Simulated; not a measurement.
# Si⁴⁺ in [Ne]: an all-electron calculation

What are the levels of the silicon ion Si4+, how large are its shells, and how does its energy divide?

Program: a radial shooting solver on a logarithmic mesh, Libxc functionals. Level of theory: scalar-relativistic Kohn-Sham, PBE, spin-unpolarised, spherical densities, finite nucleus. These are calculated values, not measurements, unless marked.

**What was measured.**

NIST reports: ionisation energy of Si⁴⁺ 166.767 eV.

The results are compared with them further down.

## 1. Starting point

* element: silicon (Z = 14)
* charge: +4
* electrons: 10
* configuration: [Ne]
* nuclear rms radius: 3.1224 fm

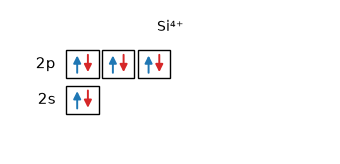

Occupation of the outer shells (arrows by Hund's rule).

In the logs a row gives level, spin channel, occupation and eigenvalue; Etot, Ekin, Encl (electron-nucleus), Eh (Hartree) and Exc are energies, all in hartree; err is the last residual, it the number of iterations.

## 2. Self-consistent calculation

Settings of this run:

```text
Z 14
configuration [Ne]
relativity scalar-relativistic
functional pbe,pbe
spin unpolarised
nucleus finite rms 3.1224 fm
c 137.035999084
```

On the command line:

```
> python run_ks.py task.json out
```

The same process makes all the runs of this session.

Standard output:

```text
1s      1   2.0000         -67.65743587
2s      1   2.0000          -7.06975043
2p      1   6.0000          -5.45922631
Etot -286.05672626635186
Ekin 286.84381873540076
Encl -662.9300810541852
Eh 109.50736585330385
Exc -19.477829800871287
err 3.097900085976223e-10
it 14
```

Wall time 0.04 s (1 thread of Intel Xeon Platinum 8375C at 2.90GHz, shared host); peak memory 0.24 GiB.

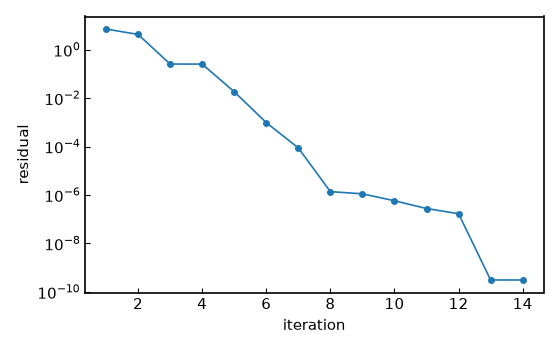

Residual of the self-consistent cycle.

## 3. Radial structure

From the orbitals of this run (lengths in bohr):

| level | occupation | energy (eV) | <r> | outermost maximum (interpolated) | 90 % within | nodes |
| --- | --- | --- | --- | --- | --- | --- |
| 1s | 2 | -1841.1 | 0.1113 | 0.0726 | 0.199 | 0 |
| 2s | 2 | -192.38 | 0.5642 | 0.453 | 0.888 | 1 |
| 2p | 6 | -148.55 | 0.5312 | 0.386 | 0.890 | 0 |

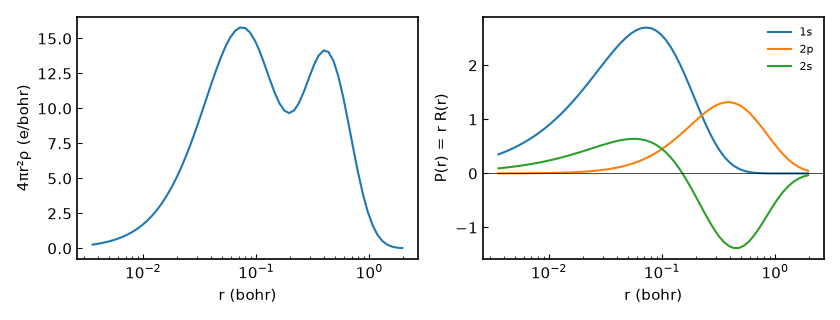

Radial density (left) and radial functions of outer levels (right).

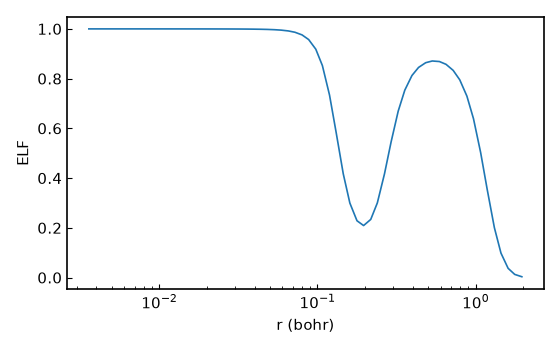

Electron localisation function against radius.

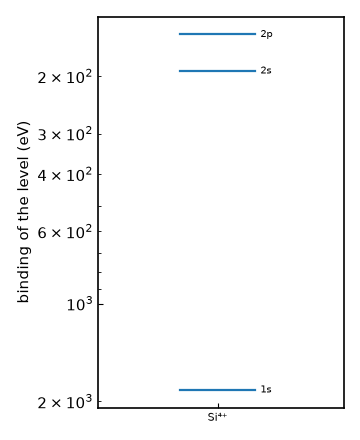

Level scheme on a logarithmic scale; filled levels blue, empty ones red.

Slater integrals of the outer shells (eV):

| integral | shells | value |
| --- | --- | --- |
| F0 | 2p, 2p | 47.097 |
| F2 | 2p, 2p | 21.642 |
| F0 | 2p, 2s | 45.064 |
| G1 | 2p, 2s | 26.902 |
| F0 | 2p, 1s | 66.329 |
| G1 | 2p, 1s | 9.015 |
| F0 | 2s, 2s | 43.744 |
| F0 | 2s, 1s | 61.856 |
| G0 | 2s, 1s | 4.982 |
| F0 | 1s, 1s | 230.23 |

X-ray form factor f at sin θ/λ (1/Å): 0.05: 9.95, 0.15: 9.53, 0.25: 8.78, 0.4: 7.30, 0.6: 5.28, 1: 2.69, 1.5: 1.60.

## 4. Results

```
                        quantity                 value
                    total energy    -286.05673 hartree
exchange-correlation share of it                6.81 %
                            −T/E                1.0028
          highest occupied level        2p, -148.55 eV
    most extended occupied level  2s, <r> = 0.564 bohr
 radius at density 0.001 e/bohr³             1.79 bohr
    maxima of the radial density                     2
         ionisation energy, NIST      166.77 (exp.) eV
```

What this shows: 2 principal shells are occupied and 2 maxima appear in the radial density. −T/E is 1.003: with relativity the kinetic term as defined here no longer equals −E. Minus the highest eigenvalue, 148.55 eV, is 89 % of the tabulated ionisation energy (166.77 eV); the potential of a semilocal functional falls off too fast, so its top eigenvalue is too shallow. 
